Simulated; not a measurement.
## TePdS (model structure): second-harmonic generation and kin

Aim: the second-order susceptibility of TePdS (model structure), which has no centre of inversion. The structure is a model built here, which may or may not match a known phase.

Program: an electronic-structure code. Level of theory: DFT, PBE, plane-wave PAW, default files, scalar-relativistic, independent-particle optical response without local fields. Results are calculated unless marked as measured.

## Step 1: The starting structure

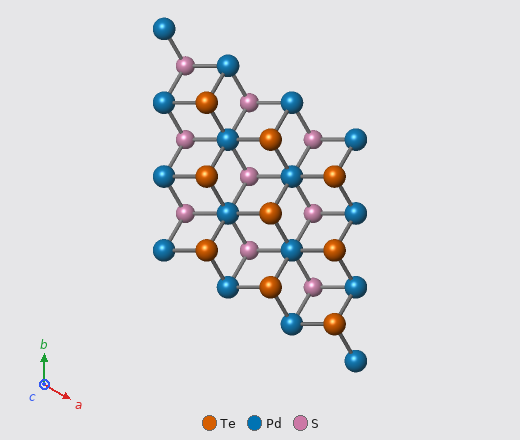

Start, viewed from above; tellurium orange, palladium blue, sulfur pink. 3×3×1 cells are drawn. Some periodic images of atoms are drawn too.

The cell holds 3 atoms: 1 Te, 1 Pd and 1 S. Cell: a = 3.794 Å, b = 3.794 Å, c = 28.949 Å, α = 90.0°, β = 90.0°, γ = 120.0°. All Se replaced by S in a single layer of TePdSe. Vacuum lies along c. The height across the vacuum is the one that the program set for its solve, not the one typed.

## Step 2: Relaxation

Spectra hang on bond lengths, so the cell is first brought to its minimum.

This step: DFT, PBE, plane-wave PAW, default files, scalar-relativistic, relaxation.

input.yaml

```yaml
crystal:
  lattice:
    - [3.7938896, 0.0, 0.0]
    - [-1.8969448, 3.28560478, 0.0]
    - [0.0, 0.0, 18.66527267]
  atoms:
    - { symbol: Te, position: [0.66666667, 0.33333333, 0.56896872] }
    - { symbol: Pd, position: [0.0, 0.0, 0.49652134] }
    - { symbol: S, position: [0.33333333, 0.66666667, 0.43103128] }
  periodic: [true, true, false]
kpoints:
  mp_grid: { grid: [8, 8, 1] }
scf:
  occupations: { method: fermi_dirac, width: 0.05 }
hamiltonian:
  xc: pbe
  pseudopotentials: { kind: paw }
output:
  forces: true
  stress: true
relax:
  f_tol: 0.02
  max_steps: 50
  cell: {}
```

The run is started by

```
dft run input.yaml --threads 4 --pin off --max-ram 8192MiB --backend cpu --events-out ev --progress --plain --runs-dir out
```

Numbers of over 12 decimals in the logs are rounded to 6 here.

What it wrote:

```text
[...]
F+E_penalty+E_count = -14855.31166111 eV   max|allowed force component| = 5.732e-4 eV/Å   (the final SCF, on the basis selected at the relaxed cell)
  cell:  # Å, volume = 361.8764 Å³
    - [3.799233, 0.0, 0]
    - [-1.899617, 3.290233, 0]
    - [0, 0, 28.949280]
  atoms:
    - { symbol: Te, position: [0.666667, 0.333333, 0.368493] }
    - { symbol: Pd, position: [1.6851954066809976e-18, 0, 0.318413] }
    - { symbol: S, position: [0.333333, 0.666667, 0.277988] }
[key lines of the parts left out:]
SCF converged after 8 iterations
Free energy (F): -14855.311661 eV
Fermi energy:    -5.182172 eV
P = ½ c Tr σ = 0.0011 N/m
```

Elapsed: 7 s, on 4 threads of Intel Xeon 6975P-C (Granite Rapids), shared host; peak memory 0.73 GiB.

With the open boundary the program solves in a cell lengthened to 28.9 Å along the normal; volumes below are of that cell.

Step by step:

| step | energy less that of the first step (eV) | largest force component (eV/Å) | volume (Å³) |
| --- | --- | --- | --- |
| 1 | 0.0000 | 1.0352 | 360.86 |
| 2 | -0.0207 | 0.5689 | 363.90 |
| 3 | -0.0441 | 0.1327 | 362.77 |
| 4 | -0.0451 | 0.0246 | 361.67 |
| 5 | -0.0451 | 0.0007 | 361.88 |
| 6* | -0.0451 | 0.0006 | 361.88 |

Relaxation steps marked * repeat the geometry before them on a plane-wave basis chosen anew for their cell, so energy and pressure can jump there.

Forces are held to the 6 operations that the run works with; a distortion that breaks them can't arise in this run.

| cell as run | before | after | change |
| --- | --- | --- | --- |
| a (Å) | 3.794 | 3.799 | +0.1 % |
| b (Å) | 3.794 | 3.799 | +0.1 % |

The atoms that moved most (Å, along periodic axes as changes of fractional coordinates times the final cell, across vacuum about the mean position):

| atom | dx | dy | dz | length |
| --- | --- | --- | --- | --- |
| Pd2 | 0.000 | 0.000 | -0.050 | 0.050 |
| Te1 | 0.000 | 0.000 | 0.048 | 0.048 |

The relaxed structure:

```xyz
3
Lattice="3.7992 0.0000 0.0000 -1.8996 3.2902 0.0000 0.0000 0.0000 28.9493" Properties=species:S:1:pos:R:3
Te    1.8996    1.0967   10.6676
Pd    0.0000    0.0000    9.2178
S     0.0000    2.1935    8.0475
```

The relaxation ends with a largest force component of 5.7e-4 eV/Å.

## Step 3: Ground state and bands

The self-consistent density comes first; it also tells whether there is a gap, which decides the occupations and the need for a Drude term.

This step: DFT, PBE, plane-wave PAW, default files, scalar-relativistic, ground state.

input.yaml

```yaml
crystal:
  lattice:
    - [3.7992332401, 0.0, 0.0]
    - [-1.8996166201, 3.2902325009, 0.0]
    - [0.0, 0.0, 28.949279858]
  atoms:
    - { symbol: Te, position: [0.6666666667, 0.3333333333, 0.3684928158] }
    - { symbol: Pd, position: [0.0, 0.0, 0.3184132526] }
    - { symbol: S, position: [0.3333333333, 0.6666666667, 0.27798767] }
  periodic: [true, true, false]
kpoints:
  mp_grid: { grid: [8, 8, 1] }
  band_path:
    path:
      - [0.0, 0.0, 0.0]
      - [0.5, 0.0, 0.0]
      - [0.33333333, 0.33333333, 0.0]
      - [0.0, 0.0, 0.0]
    npoints: 20
scf:
  occupations: { method: fermi_dirac, width: 0.05 }
  n_extra_bands: 7
hamiltonian:
  xc: pbe
  pseudopotentials: { kind: paw }
output:
  forces: true
  stress: true
  populations: true
  write_bands: true
```

What it wrote:

```text
[...]
Crystal: 3 atoms, lattice volume = 361.876 Å³
Basis set: ecut = 420 eV, 7093 PW (Γ), exchange–correlation on 54×54×400 points (8 copies of the dense FFT grid, shifted against one another)
Bands: 27, of which v1, the nominal top of the filled ones, is band 20 counted from 1 (19 counted from 0)
[...]
k-points: 10 of 64 (time reversal used)
[...]
SCF 1 converged in 10 iterations: F = -14855.311661 eV  dr2 = 1.77e-8
[...]
SCF converged after 10 iterations
Free energy (F): -14855.311661 eV
[...]
Fermi energy:    -5.182164 eV
[...]
```

It took 4.3 s on 4 threads; peak memory 0.87 GiB; 16 s of CPU time.

Read-outs, printed or worked out from the files:

| Property | Result |
| --- | --- |
| free energy | -14855.3117 eV |
| Fermi energy | -5.182 eV |
| gap by band count | 0.5243 eV |
| electrons | 40 |
| symmetry operations | 6 |
| gap on the path | 0.4343 eV |
| least direct gap on the path | 0.8005 eV |

There is a gap, 0.43 eV on the path.

## Step 4: Spectrum

The spectrum is a sum over vertical transitions between filled and empty bands at the fixed density, so many empty bands are needed.

This step: DFT, PBE, plane-wave PAW, default files, scalar-relativistic, independent-particle optical response without local fields.

input.yaml, the sections that differ from step 3:

```yaml
kpoints:
  mp_grid: { grid: [8, 8, 1] }
scf:
  occupations: { method: fixed }
output:
  optics:
    e_range: [0, 10]
    de: 0.05
    sigma: 0.1
    nscf_kmesh: { grid: [15, 15, 1] }
    bands: { spectra_wanted_up_to: 10 }
# crystal, hamiltonian: as in step 3
```

What it wrote:

```text
[...]
Crystal: 3 atoms, lattice volume = 361.876 Å³
Basis set: ecut = 420 eV, 7093 PW (Γ)
Bands: 24, of which v1, the nominal top of the filled ones, is band 20 counted from 1 (19 counted from 0)
Symmetry: 6 space group operations
[...]
k-points: 10 of 64 (time reversal used)
[...]
SCF iter   1: F=—  HF=-14855.311282 eV  |F-HF|=—  |Δ(HF+E_count)|=         —  Δρ=1.72e-3  dr2=1.33e-2  ethr=1.77e-3  ⟨swp⟩=7.5  Hψ=1327  notcnv=0  defer=20
[...]
SCF iter  15: F=-14855.311607 eV  HF=-14855.311607 eV  |F-HF|=1.09e-11  |Δ(HF+E_count)|=  1.27e-11  Δρ=1.96e-8  dr2=9.72e-12  ethr=1.00e-12  ⟨swp⟩=2.0  Hψ=557  notcnv=0
SCF 1 converged in 15 iterations: F = -14855.311607 eV  dr2 = 9.72e-12
[...]
NSCF: frozen V_eff on 27 k-points
[...]
output.optics: what the bands over the 51 summed would add to eps1, eps2 and the energy-loss function is held between a lower and an upper bound (9 Lanczos steps). eps1, eps2 and their loss function (loss_summed_bands) are given on every row as the summed bands alone make them. Along an axis, on a row where the two bounds hold the loss function to about 1 % of the greater of itself and 0.5 % of |1/eps|, its cell (loss_completed) is given, with the completed eps1 and eps2 that it is formed of (a cell that is left empty reads nan in the table and null in the record). The two bounds hold it so along every axis on all 201 rows up to 10.000 eV. [rest of the remark cut]
SCF converged after 15 iterations
Free energy (F): -14855.311607 eV
[...]
Internal energy: -14855.311607 eV  (E = F + TS)
E sigma→0 (E₀):  -14855.311607 eV
Fermi energy:    -5.425290 eV
[...]
--- Band table (eV; the first three rows and the last of 10) ---
  k-point 0: bands = [... 16 lower, -7.1553, -5.9017, -5.4253, -5.4253, -3.2185, -3.2185, -1.4093, -0.3945]
  k-point 1: bands = [... 16 lower, -7.2702, -6.0442, -5.5962, -5.5588, -4.0645, -3.3987, -1.1358, -0.0633]
  k-point 2: bands = [... 16 lower, -7.6797, -6.6542, -6.0593, -5.7266, -4.7910, -3.5802, -0.5341, 0.1271]
  k-point 9: bands = [... 16 lower, -8.4206, -7.6476, -7.1268, -6.6993, -4.9012, -3.9049, 0.2254, 1.5515]
```

It took 21 s on 4 threads; peak memory 1.4 GiB.

Reading the cycles: dr2 is the Hartree energy of the density residual (eV), the measure of convergence; HF is the Harris–Foulkes estimate of the energy, which meets the free energy F at convergence.

This step gave:

| Item | Value |
| --- | --- |
| static polarisability along x | 16.07 Å |
| onset (0.5 % absorbance, or the direct gap if higher) | 0.8221 eV |
| strongest absorbance peak | 1.188 eV |
| peak absorbance | 15.51 % |
| least direct gap on the mesh | 0.8221 eV |
| bands summed | 51 |
| spectra valid up to | 14.76 eV |
| program's estimate of the k-sum error in Im epsilon | 0.16 % |
| electrons in the f-sum | 17.34 |

The absorbance of the free sheet, E ∥ x or y has structure finer than the step of the table below, so its rows give means over 0.5 eV, whole bins alone (the curve runs from 0 to 10 eV). Peaks (eV: height): 1.20: 15.5, 2.20: 13.9, 4.20: 6.47, 6.30: 11.9, 7.35: 12.4, 9.25: 8.90.

Absorbance of the free sheet, E ∥ x or y against photon energy; means over each step:

| photon energy (eV) | absorbance of the free sheet, E ∥ x or y (%) |
| --- | --- |
| 0.5 | 0.389 |
| 1.0 | 12.5 |
| 1.5 | 13.0 |
| 2.0 | 10.7 |
| 2.5 | 12.6 |
| 3.0 | 8.01 |
| 3.5 | 5.40 |
| 4.0 | 5.36 |
| 4.5 | 4.46 |
| 5.0 | 4.23 |
| 5.5 | 4.78 |
| 6.0 | 7.71 |
| 6.5 | 10.2 |
| 7.0 | 9.27 |
| 7.5 | 10.2 |
| 8.0 | 6.77 |
| 8.5 | 6.65 |
| 9.0 | 8.01 |
| 9.5 | 8.56 |

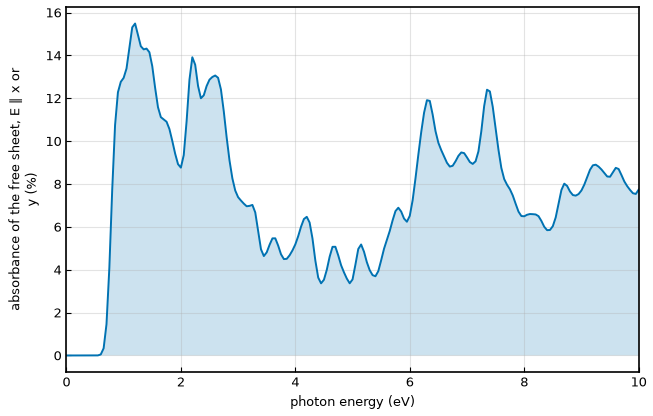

Absorbance of the free sheet, E ∥ x or y, plotted against photon energy.

## Step 5: Second-order susceptibility

The static χ(2) follows from first-order wave functions by the 2n+1 theorem, local fields included.

This step: DFT, PBE, plane-wave PAW, default files, scalar-relativistic, static second-order response by perturbation theory.

Edit input.yaml of step 4 so:

```diff
@@ -17,8 +17,3 @@
   pseudopotentials: { kind: paw }
-output:
-  optics:
-    e_range: [0, 10]
-    de: 0.05
-    sigma: 0.1
-    nscf_kmesh: { grid: [15, 15, 1] }
-    bands: { spectra_wanted_up_to: 10 }
+dielectric:
+  raman: true
```

What it wrote:

```text
[...]
Crystal: 3 atoms, lattice volume = 361.876 Å³
Basis set: ecut = 420 eV, 7093 PW (Γ), exchange–correlation on 54×54×400 points (8 copies of the dense FFT grid, shifted against one another)
Bands: 24, of which v1, the nominal top of the filled ones, is band 20 counted from 1 (19 counted from 0)
[...]
k-points: 21 of 64 (irreducible under 2 space group operations, time reversal used)
[...]
SCF 1 converged in 12 iterations: F = -14855.311560 eV  dr2 = 2.83e-11
[...]
DFPT response loops at Γ: preconditioner auto → none (the input reference at scf.mixing.eps_inf says where Resta's filter doesn't serve); β = 0.50; Broyden in place of MSR1
[...]
Bands: 21, of which v1, the nominal top of the filled ones, is band 20 counted from 1 (19 counted from 0)
k-points: 136 of 512 (irreducible under 2 space group operations, time reversal used)
[...]
SCF 1 converged in 8 iterations: F = -14855.299855 eV  dr2 = 9.37e-11
[...]
SCF converged after 12 iterations
Free energy (F): -14855.311560 eV
[...]
Fermi energy:    -5.425361 eV
[...]
ε∞ (high-frequency dielectric tensor):
[...]
α∞ (the layer's polarisability for a field applied outside it; Å, Gaussian; ε∞ is over the cell's 28.949 Å):
[...]
solved inside a basis spanned on kpoints, on 16×16×2 k-points: ε∞ is read to err by 4.3e-2, Z* by 2.2e-2 e (field_mesh: kpoints solves on kpoints); Z* is corrected for what the basis lacks
[...]
```

The job ended after 6.8 min (4 threads; peak memory 2.9 GiB; 23 min of CPU time).

Numbers from this step:

* largest chi(2) component at low energy: 854.1 nm pm/V

Static second-order susceptibility; symmetry ties some of these components together, cell value times cell height. Chi2, by row:

| component | χ(2) (nm·pm/V) |
| --- | --- |
| xxy | -854.1 |
| xxz | -48.56 |
| yyy | 854.1 |
| yyz | -48.56 |

## Step 6: Summary of results

| Property | Result |
| --- | --- |
| gap on the path | 0.434 eV |
| least direct gap on the path | 0.800 eV |
| static polarisability along x | 16.1 Å |
| onset (0.5 % absorbance, or the direct gap if higher) | 0.822 eV |
| strongest absorbance peak | 1.19 eV |
| peak absorbance | 15.5 % |
| largest chi(2) component at low energy (second-order susceptibility) | 854 nm pm/V |

The largest component at low energy is 854 nm pm/V. In the base spectrum excitons and phonon-assisted transitions are missing, and so are local fields; PBE gaps are as a rule too small, which pulls the onset down and the polarisability up. In the base run ε includes the program's bounded estimate of what the bands above those summed add. Spin-orbit coupling is left out although heavy atoms are present. In the base run the cell is 28.9 Å high, and the in-plane polarisability is (ε − 1) times that height over 4π; a run in another cell uses its own height.

[Logs are printed without paths, hosts, clocks, repeated set-up lines and the standing remarks that a program may print on its own settings, such as how far it seeks lower states.]

[Hosts, paths, dates, database ids (printed as entryN), source tags and the programs' standing remarks are cut or masked in the printed files.]
